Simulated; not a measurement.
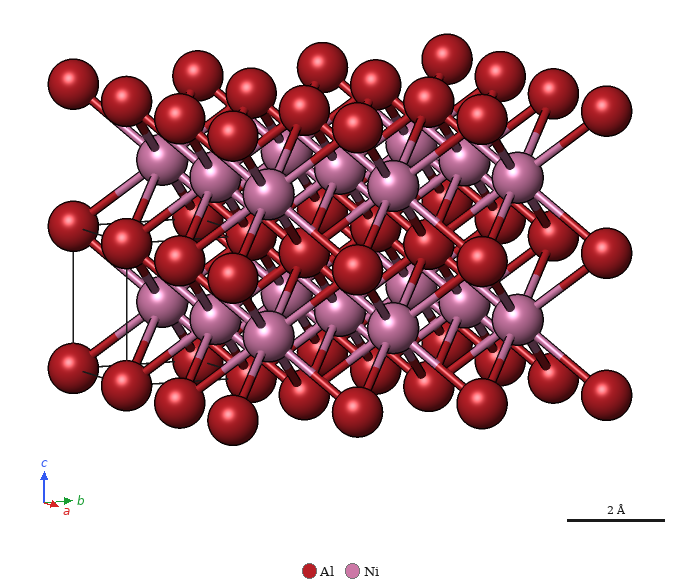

Figure 1. The structure (ball-and-stick view of the reduced cell, repeated 3 × 3 × 2, seen slightly off an axis). An atom can appear more than once, as a periodic image. Near neighbours in the periodic cell (some may lie outside the picture): Al has 8 Ni at 2.47 to 2.58 Å; Ni has 8 Al at 2.47 to 2.58 Å.

# AlNi: single-point calculation

AlNi (2 atoms in the cell), computed with DFT, PBEsol, plane waves, PAW, no spin polarisation.

The structure derives from an entry of the Crystallography Open Database.

**Input file**
```yaml
crystal:
  lattice:
    - [2.9764078219, 0.0, 0.0]
    - [0.0, 4.2092758387, -0.001989455]
    - [0.0, 2.1037252589, 1.9687201749]
  atoms:
    - { symbol: Al, position: [0.0, 0.0, 0.0] }
    - { symbol: Ni, position: [0.5, 0.5, 0.0] }
basis:
  ecutwfc: 420
kpoints:
  mp_grid: { grid: [12, 8, 18] }
hamiltonian:
  xc: pbesol
scf:
  occupations: { method: gaussian, width: 0.1 }
  algorithm: direct_min
output:
  forces: true
  eigenvalues: true
  stress: true
```

Machine: 4 threads of Arm Neoverse V2, 24 GiB of memory available, shared host.

Launched with:
```bash
dft run input.yaml --threads 4 --pin off --max-ram 10240MiB --backend cpu --events-out ev --progress --plain --runs-dir out
```

**Output**
```
Engine: dft, aarch64-unknown-linux-gnu
Pseudopotentials: kind: paw
Pseudopotential: Al, paw, valence charge 3, recommended cutoff 420 eV (normal), Al.paw
Pseudopotential: Ni, paw, valence charge 18, recommended cutoff 420 eV (normal), Ni.paw
Functional definition: PBEsol
  exchange = pbesol_x
  correlation = pbesol_c
Crystal: 2 atoms, lattice volume = 24.678 Å³
Basis set: ecut = 420 eV, 473 PW (Γ), exchange–correlation on 40×60×40 points (8 copies of the dense FFT grid, shifted against one another)
Bands: 15, of which v1, the nominal top of the filled ones, is band 11 counted from 1 (10 counted from 0)
Symmetry: 4 space group operations
Space group: P2/m (ITA 10), of the structure as read, at distance tolerance 2.9e-5 Å
k-points: 518 of 1728
Non-local potential: Al, projectors of the file, l = 0: 2, l = 1: 2, l = 2: 1
Non-local potential: Ni, projectors of the file, l = 0: 3, l = 1: 2, l = 2: 3, l = 3: 1
PAW form: soft (Blöchl's): semilocal exchange-correlation on the pseudo side does not see the compensation charge
PAW frozen core: Al, regenerated for the run's functional, and the local potential with it (the file was generated under x = pbe(κ = 0.804, μ = 0.2195149727645171), c = pbe(β = 0.06672455060314922))
PAW frozen core: Ni, regenerated for the run's functional, and the local potential with it (the file was generated under x = pbe(κ = 0.804, μ = 0.2195149727645171), c = pbe(β = 0.06672455060314922))
PAW one-centre angular grid: Al, 110 points (default); XC on 64 Gauss nodes
PAW one-centre angular grid: Ni, 590 points (default); XC on 64 Gauss nodes
Initial density: superposition of atomic densities (neutral atoms: chi_scale 0, normalization atom), corrected by the library's trained network
Initial wavefunctions: pseudopotential atomic-orbital guess
Functional: x = pbesol(κ = 0.804, μ = 0.12345679012345678), c = pbesol(β = 0.046)
SCF iter   1: F=—  HF=-6330.800875 eV  |F-HF|=—  |Δ(HF+E_count)|=         —  Δρ=1.72e-2  dr2=4.20e-2  ethr=1.77e-3  ⟨swp⟩=7.6  Hψ=36841  notcnv=0
preconditioner: auto → none  [metal: Δε(μ)=0.004 eV  Ē_g=9.346 eV  σ=0.100 eV  W_gap=0.02  n_scr=6 (ndim 8)  ℏωp=27.0 eV  f_vac=0.000  D(μ)=0.88/eV (n_scr^D=6)]
SCF iter   2: F=—  HF=-6330.799267 eV  |F-HF|=—  |Δ(HF+E_count)|=   1.61e-3  Δρ=1.27e-2  dr2=2.14e-2  ethr=2.00e-4  ⟨swp⟩=3.3  Hψ=18665  notcnv=0  defer=54
iter 3 solved again at ethr=1.15e-7 eV; its pass at ethr=1.02e-4 eV (dr2=2.42e-5 eV) is discarded
SCF iter   3: F=—  HF=-6330.795302 eV  |F-HF|=—  |Δ(HF+E_count)|=   3.96e-3  Δρ=4.11e-4  dr2=1.89e-5  ethr=1.15e-7  ⟨swp⟩=4.1  Hψ=34939  notcnv=0  defer=8
eigensolver tolerance schedule: the retry pair's looser diagonalisation over-reported the residual by 0.28 of it (diagonalisation noise at 0.28 of the residual, at the tolerance the schedule requests for it); recorded, not acted on — ethr = c·dr2/N_el stays at c = 1.0e-1
SCF iter   4: F=-6330.795296 eV  HF=-6330.795296 eV  |F-HF|=4.04e-9  |Δ(HF+E_count)|=   6.66e-6  Δρ=9.34e-6  dr2=1.28e-8  ethr=9.01e-8  ⟨swp⟩=2.0  Hψ=13303  notcnv=0  defer=3
the search or the solves at the SCF's close seem to have found levels that the self-consistency loop had missed (the run counts 1). By its estimate they hold under 1e-12 electrons; where the run keeps them, the occupations were computed again with them
SCF 1 converged in 4 iterations: F = -6330.795296 eV  dr2 = 1.28e-8
  Residual-converged pass: ⟨swp⟩=4.0  Hψ=23153  notcnv=0  max |occ|·‖R‖ = 6.5e-6 eV (tolerance 6.7e-6 eV)  dr2=2.36e-8  dr2_onsite=1.13e-8  max |Δocc| = 4.6e-8
  greatest PAW one-centre occupation: 1.001 electrons in one spin orbital (limit 2), on the Ni atom at site 1 (counted from 0), in its partial waves of l = 1
SCF converged after 4 iterations
Stability not checked: this state was not tested for a lower state beside it, because a direct minimisation reached the state, and no test of it is asked (direct_minimisation; see scf.lower_state_search)
Free energy (F): -6330.795296 eV
Harris-Foulkes:  -6330.795296 eV  (|F-HF|=4.04e-9)
Internal energy: -6330.791118 eV  (E = F + TS)
E sigma→0 (E₀):  -6330.793207 eV
Entropy (-TS):   -0.004177 eV (-2.089 meV/atom)
Fermi energy:    13.315975 eV
--- Per-component energies (eV) ---
  E_band       = -346.753442
  E_kinetic    = 310.295955
  E_local      = -4491.706210  (includes V_loc(G=0)·N_el)
  E_nonlocal   = 649.053487
  E_hartree    = 1929.571786
  E_xc         = -124.998730
  E_vxc        = -139.961353  (∫ρ·V_xc dr)
  E_paw        = -2053.122231  (= ΣΔE_a)
  E_vpaw       = -533.589301  (= ΣTr[D̂ρ^β])
  E_aug_tail   = 0.000498  (compensation charges beyond the density's cutoff)
  E_ewald      = -2550.102099
  E_core_change = 0.216428  (= ΣΔE_core)
  E_smearing   = -0.004177  (= −TS)
  E_closure    = -0.000000  (closes the sum)
  Σ components = -6330.795296   (vs F -6330.795296, Δ=0.00e0)
--- Forces (eV/Å), atoms counted from 1 ---
  atom   1  Al     0.00000000     0.00000000     0.00000000
  atom   2  Ni     0.00000000     0.00000000     0.00000000
  max |Σ_I F_I| component: 0.00e0 eV/Å
--- Stress (GPa, compression-positive) ---
       -8.189246       0.000000       0.000000
        0.000000     -13.793041       0.018247
        0.000000       0.018247       0.028184
  P = ⅓ Tr σ = -7.3180 GPa (-73.180 kbar)
--- Band table (eV; the first three rows and the last of 518) ---
  k-point 0: bands = ["-89.6095", "-50.1741", "-50.1642", "-50.1357", "2.3920", "10.1997", "10.2497", "11.7343", "11.8880", "11.8981", "17.9074", "18.8650", "19.3115", "21.1636", "21.5066"]
  k-point 1: bands = ["-89.6094", "-50.1747", "-50.1641", "-50.1364", "2.5137", "10.2216", "10.2443", "11.6990", "11.8490", "11.8801", "18.0756", "18.3508", "18.4253", "21.4346", "22.5915"]
  k-point 2: bands = ["-89.6091", "-50.1765", "-50.1638", "-50.1383", "2.8767", "10.2299", "10.2739", "11.6079", "11.7267", "11.8279", "17.0946", "17.3821", "18.5630", "21.8571", "24.5013"]
  k-point 517: bands = ["-89.6072", "-50.1864", "-50.1776", "-50.1420", "8.0955", "10.0327", "10.3685", "10.5309", "11.3712", "11.3845", "12.3249", "14.6226", "15.6029", "25.1186", "27.7105"]
```

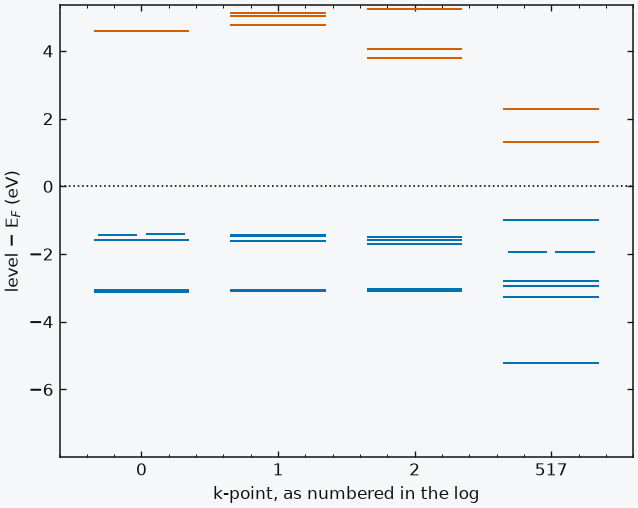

Figure 2. Kohn–Sham levels near the Fermi level (dotted) at the few k-points that the log prints; levels within 0.02 eV of each other stand side by side. The system is metallic on the full mesh.

**Results in brief**

| quantity | value |
| --- | --- |
| outcome | converged |
| space group (tolerance 0.01 Å) | Cmmm (65) |
| electrons treated | 21 |
| free energy | −6330.7953 eV |
| Fermi energy | 13.316 eV |
| gap on the k-point mesh | none (metallic) |
| pressure | −7.32 GPa |
| largest force (length of the vector) | under 0.001 eV/Å |
| wall time | 5.1 s (CPU time 19 s) |
| peak memory | 0.72 GiB |

**Remarks**

Settings chosen away from the usual ones: scf.algorithm set to direct_min. The run has no spin polarisation, so a magnetic state may lie lower.
